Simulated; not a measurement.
```cif
data_structure
_symmetry_space_group_name_H-M 'P 1'
_symmetry_Int_Tables_number 1
_cell_length_a 4.8747
_cell_length_b 4.8747
_cell_length_c 4.8747
_cell_angle_alpha 90.000
_cell_angle_beta 90.000
_cell_angle_gamma 90.000
_cell_volume 115.83
loop_
_atom_site_label
_atom_site_type_symbol
_atom_site_fract_x
_atom_site_fract_y
_atom_site_fract_z
_atom_site_occupancy
Sc1 Sc 0.00000 0.00000 0.00000 1
Y1 Y 0.50000 0.00000 0.50000 1
Y2 Y 0.00000 0.50000 0.50000 1
Y3 Y 0.50000 0.50000 0.00000 1
```

Space group Pm-3m.

Theory: DFT PBEsol, scalar-relativistic, plane waves, PAW.

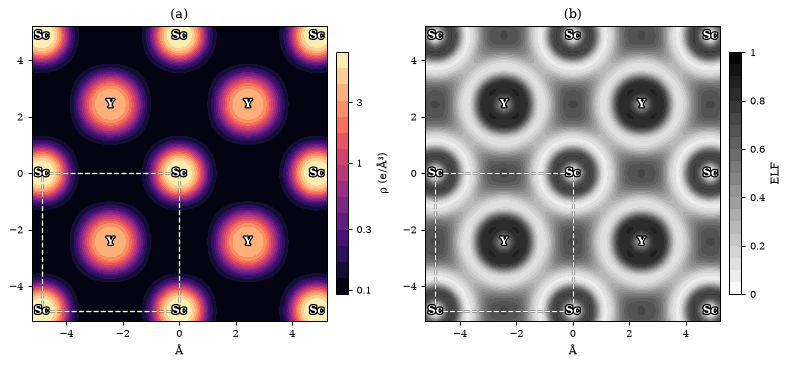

Y3Sc. (a) valence electron density; (b) ELF on the (010) plane of the conventional cell.

In a PAW calculation such maps are meaningful between the atoms, not at the nuclei.

What does the map show?

- The plane passes through Sc and Y nuclei.
- Y–Sc (3.45 Å): ρ is about 0.11 e/Å³ halfway; the ELF is about 0.25 at the midpoint; no shared electron pair shows on this line.
- Between the atoms the lowest density in this plane is 0.09 e/Å³.
- The ELF has a maximum of about 0.70 in the space between the atoms, 2.4 Å from six Sc and Y atoms, on no atom or two-centre bond.
- The features right at Sc and Y lie inside the PAW spheres, where the map follows smoothed inner orbitals and isn't to be read closely.

Does the calculation give a band gap?

It is gapless in this calculation (a metal or semimetal).

A run of the PBEsol cell relaxation behind this (4 atoms in its input) took 24 s of wall time on one thread of Intel Xeon Platinum 8259CL (Skylake/Cascade Lake), with a peak memory of 0.51 GiB. Launch command: `dft run input.yaml --threads 1 --pin off --max-ram 2560MiB --backend cpu --events-out ev --progress --plain --runs-dir out`. The host was shared, so the time is rough. The program was a development build.
